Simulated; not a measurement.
# The band structure of BaThO₃

BaThO₃ (space group Pm3̄m, No. 221), with a = 4.480 Å. These bands were calculated with the PBEsol functional (a plane-wave cutoff of 420 eV and 6 × 6 × 6 k-points). Dots are the computed points. Zero is the top of the valence band.

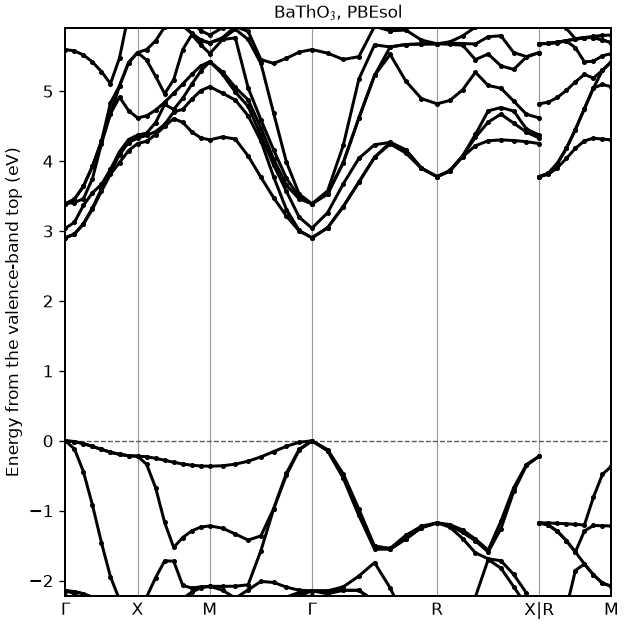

Both band edges lie at Γ on this path. The gap is 2.90 eV and direct on this path, to within 0.01 eV. PBEsol as a rule gives too small a gap, so the measured one is probably larger. Spin–orbit coupling is left out; with Th in the crystal it would split and shift some of these bands, gaps included.

| point | highest filled (eV) | lowest empty (eV) | difference (eV) |
| --- | --- | --- | --- |
| Γ | 0.00 | 2.90 | 2.90 |
| X | −0.22 | 4.25 | 4.47 |
| M | −0.36 | 4.30 | 4.67 |
| R | −1.17 | 3.78 | 4.95 |

Run time: 2.2 s on 4 threads of Arm Neoverse V2, shared host (SCF, dense-mesh levels and bands, from a saved state, PBEsol, BaThO3, 5 atoms, k-mesh 6×6×6, cutoff 420 eV, dense mesh 8×8×8). The earlier runs whose files it reads are not counted.
